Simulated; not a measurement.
# BrH₅SSi₂: inputs that go wrong

3 inputs were typed for BrH₅SSi₂. Each is run as it stands; the log then has to tell whether the result can be used.

Program: an electronic-structure code, Gaussian basis. Level of theory: the settings change from run to run. These are calculated values, not measurements.

## 1. The molecule

The structure was relaxed beforehand with PBE0-D4 in a triple-zeta def2 set.

SMILES `[SiH3][SiH](S)Br`, 9 atoms, charge 0, spin multiplicity 1.

Atoms are counted from 1 here; the program's logs count them from 0.

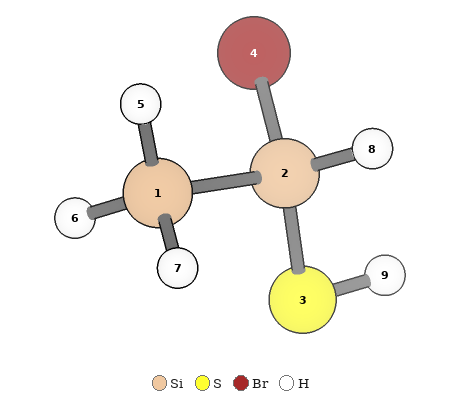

The structure; silicon light orange, sulfur yellow, bromine red, hydrogen white; atoms are numbered from 1 in the order of the file.

## 2. Try 1

in.yaml reads:

```yaml
crystal:
  periodic: [false, false, false]
  atoms:
    - {symbol: Si, position_ang: [-0.532369, 1.243102, -0.805920]}
    - {symbol: Si, position_ang: [0.344528, -0.727928, 0.090134]}
    - {symbol: S, position_ang: [0.601809, -0.424651, 2.181010]}
    - {symbol: Br, position_ang: [-1.087356, -2.384918, -0.357140]}
    - {symbol: H, position_ang: [-0.787693, 1.036413, -2.254351]}
    - {symbol: H, position_ang: [-1.806063, 1.557088, -0.109503]}
    - {symbol: H, position_ang: [0.429834, 2.360832, -0.620215]}
    - {symbol: H, position_ang: [1.630795, -1.146303, -0.517796]}
    - {symbol: H, position_ang: [1.294914, -1.559935, 2.376681]}
basis:
  gaussian: {orbitals: def2-mTZVP}
hamiltonian: {xc: {name: HF}}
correlation: {active_space: {window: {electrons: 6, orbitals: 2}}}
output: {forces: true}
```

The run is started by

```bash
$ dft run in.yaml --threads 4 --pin off --events-out ev --progress --plain --max-ram 10444MiB
```

Standard output:

```text
Functional definition: HF
  name "HF"
  cite "Fock, Z. Phys. 61, 126 (1930) doi:10.1007/BF01340294"
  parent pbe
  exchange = exact_x
  correlation = 0
1058 factors; integrals over basis functions are off by at most 1.0e-3 eV
mean field evaluation 1: about -96619.9982 eV, gradient 1.8e1 eV
mean field evaluation 2: about -96620.2480 eV, gradient 1.9e1 eV
mean field evaluation 4: about -96621.9768 eV, gradient 2.7e0 eV
mean field evaluation 8: about -96622.0105 eV, gradient 1.3e-1 eV
mean field -96622.01059390 eV, -3550.7933965747 hartree, gradient 3.7e-6 eV, S^2 0.000000; 0 other end points of the search recorded, 0 dependent functions left out
reference -96622.01059390 eV, -3550.7933965747 hartree; 42, 42 occupied and 75, 75 virtual orbitals, 1058 factors
Error: 6 electrons in 2 orbitals form no window around the highest filled level of the reference
```

Wall time 0.75 s (4 threads of Arm Neoverse V1, shared host).

What is wrong: The run stopped with an error. The active space doesn't fit the electrons. Fix: choose a window whose electrons and orbitals fit the reference.

## 3. Try 2

in.yaml reads:

```yaml
crystal:
  periodic: [false, false, false]
  atoms:
    - {symbol: Si, position_ang: [-0.532369, 1.243102, -0.805920]}
    - {symbol: Si, position_ang: [0.344528, -0.727928, 0.090134]}
    - {symbol: S, position_ang: [0.601809, -0.424651, 2.181010]}
    - {symbol: Br, position_ang: [-1.087356, -2.384918, -0.357140]}
    - {symbol: H, position_ang: [-1.506063, 1.557088, 0.190497]}
    - {symbol: H, position_ang: [-1.806063, 1.557088, -0.109503]}
    - {symbol: H, position_ang: [0.429834, 2.360832, -0.620215]}
    - {symbol: H, position_ang: [1.630795, -1.146303, -0.517796]}
    - {symbol: H, position_ang: [1.294914, -1.559935, 2.376681]}
basis:
  gaussian: {orbitals: STO-3G, final_grid: {core_spheres: 8, valence_spheres: 7, degree: 23}}
total_charge: 1
magnetization: {spin_polarized: true, initial_magnetization: 1}
hamiltonian: {xc: {name: BHLYP}, pseudopotentials: {relativity: scalar}}
output: {forces: true}
```

Launched as before.

Standard output, shortened:

```text
Functional definition: BHLYP
  name "BHLYP"
  cite "Becke, J. Chem. Phys. 98, 1372 (1993) doi:10.1063/1.464304"
  cite "Becke, Phys. Rev. A 38, 3098 (1988) doi:10.1103/PhysRevA.38.3098"
  cite "Lee, Yang & Parr, Phys. Rev. B 37, 785 (1988) doi:10.1103/PhysRevB.37.785"
[...]
533 factors; integrals over basis functions are off by at most 3.3e-5 eV
[...]
mean field -96350.03507766 eV, -3540.7984807045 hartree, gradient 3.6e-5 eV, S^2 0.751329; 2 other end points of the search recorded, 0 dependent functions left out
[...]
reference -96350.03519979 eV, -3540.7984851927 hartree; 42, 41 occupied and 8, 9 virtual orbitals, 533 factors
Total energy: -96350.03519979 eV, -3540.7984851927 hartree
Relativity: scalar
Atom 0 at    -0.532369     1.243102    -0.805920 Å, force     9.191006    -2.552567    -6.594389 eV/Å
Atom 1 at     0.344528    -0.727928     0.090134 Å, force     0.202137    -1.626952     0.094779 eV/Å
Atom 2 at     0.601809    -0.424651     2.181010 Å, force    -0.270086     0.487917     0.073856 eV/Å
Atom 3 at    -1.087356    -2.384918    -0.357140 Å, force     0.218653     0.430409     0.030176 eV/Å
Atom 4 at    -1.506063     1.557088     0.190497 Å, force    29.201186     1.376246    36.874635 eV/Å
Atom 5 at    -1.806063     1.557088    -0.109503 Å, force   -36.454550     1.251237   -30.528269 eV/Å
Atom 6 at     0.429834     2.360832    -0.620215 Å, force    -1.266564    -0.112861     0.246621 eV/Å
Atom 7 at     1.630795    -1.146303    -0.517796 Å, force    -0.924086     0.825163    -0.000331 eV/Å
Atom 8 at     1.294914    -1.559935     2.376681 Å, force     0.102304    -0.078593    -0.197078 eV/Å
Dipole moment:     0.110774     1.930216    -0.445330 e Å
```

It took 1 s on 4 threads of Arm Neoverse V1, shared host.

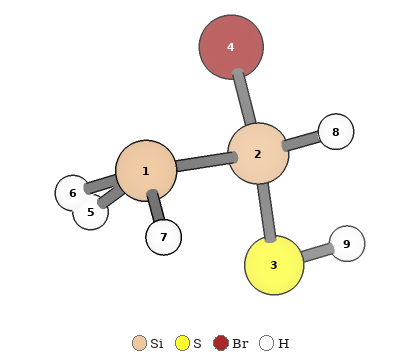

The geometry of this input.

What is wrong: The run converged, but a converged run isn't a right one. One atom was put on top of another. The shortest distance is 0.42 Å (H5–H6), against 1.34 Å in the relaxed molecule. It also asks for charge 1 and multiplicity 2, another species or state than the molecule above. Its energy is no property of the relaxed molecule. Fix: restore the atom's position, and set charge and spin to those of the species named.

## 4. Try 3

in.yaml reads:

```yaml
crystal:
  periodic: [true, true, true]
  atoms:
    - {symbol: Si, position_ang: [-0.532369, 1.243102, -0.805920]}
    - {symbol: Si, position_ang: [0.344528, -0.727928, 0.090134]}
    - {symbol: S, position_ang: [0.601809, -0.424651, 2.181010]}
    - {symbol: Br, position_ang: [-1.087356, -2.384918, -0.357140]}
    - {symbol: H, position_ang: [-0.787693, 1.036413, -2.254351]}
    - {symbol: H, position_ang: [-1.806063, 1.557088, -0.109503]}
    - {symbol: H, position_ang: [0.429834, 2.360832, -0.620215]}
    - {symbol: H, position_ang: [1.630795, -1.146303, -0.517796]}
    - {symbol: H, position_ang: [1.294914, -1.559935, 2.376681]}
basis:
  gaussian: {orbitals: def2-TZVP}
total_charge: 1
magnetization: {spin_polarized: true, initial_magnetization: 1}
hamiltonian: {xc: {name: SVWN5}}
output: {forces: true}
```

Launched as before.

Standard output:

```text
Error: YAML parse error: error: line 2 column 3: crystal: missing field `lattice` (a structure is typed as `lattice` and `atoms`, a molecule's as `atoms` in Å alone, or read from a run's directory, `checkpoint`)
 --> <input>:2:3
  |
1 | crystal:
2 |   periodic: [true, true, true]
  |   ^ crystal: missing field `lattice` (a structure is typed as `lattice` and `atoms`, a molecule's as `atoms` in Å alone, or read from a run's directory, `checkpoint`)
3 |   atoms:
4 |     - {symbol: Si, position_ang: [-0.532369, 1.243102, -0.805920]}
  |
```

It took 0.05 s on 4 threads of Arm Neoverse V1, shared host.

Diagnosis: The program refused the input. The molecule is marked periodic without a cell. It also asks for charge 1 and multiplicity 2, another species or state than the molecule above. Cure: set periodic to false, or give a lattice, and set charge and spin to those of the species named.

## 5. How the tries ended

| try | level | ended | cause | time |
| --- | --- | --- | --- | --- |
| 1 | HF/def2-mTZVP | stopped by an error | the active space doesn't fit the electrons | 0.75 s |
| 2 | BHLYP/STO-3G | converged | one atom was put on top of another | 1 s |
| 3 | SVWN5/def2-TZVP | refused | the molecule is marked periodic without a cell | 0.05 s |

In words: 1 stopped by an error, 1 converged, 1 refused. A refusal costs next to no computing time. The dangerous case is the input that converges on a wrong geometry, charge, spin, basis or grid: often only a look at the input shows it.
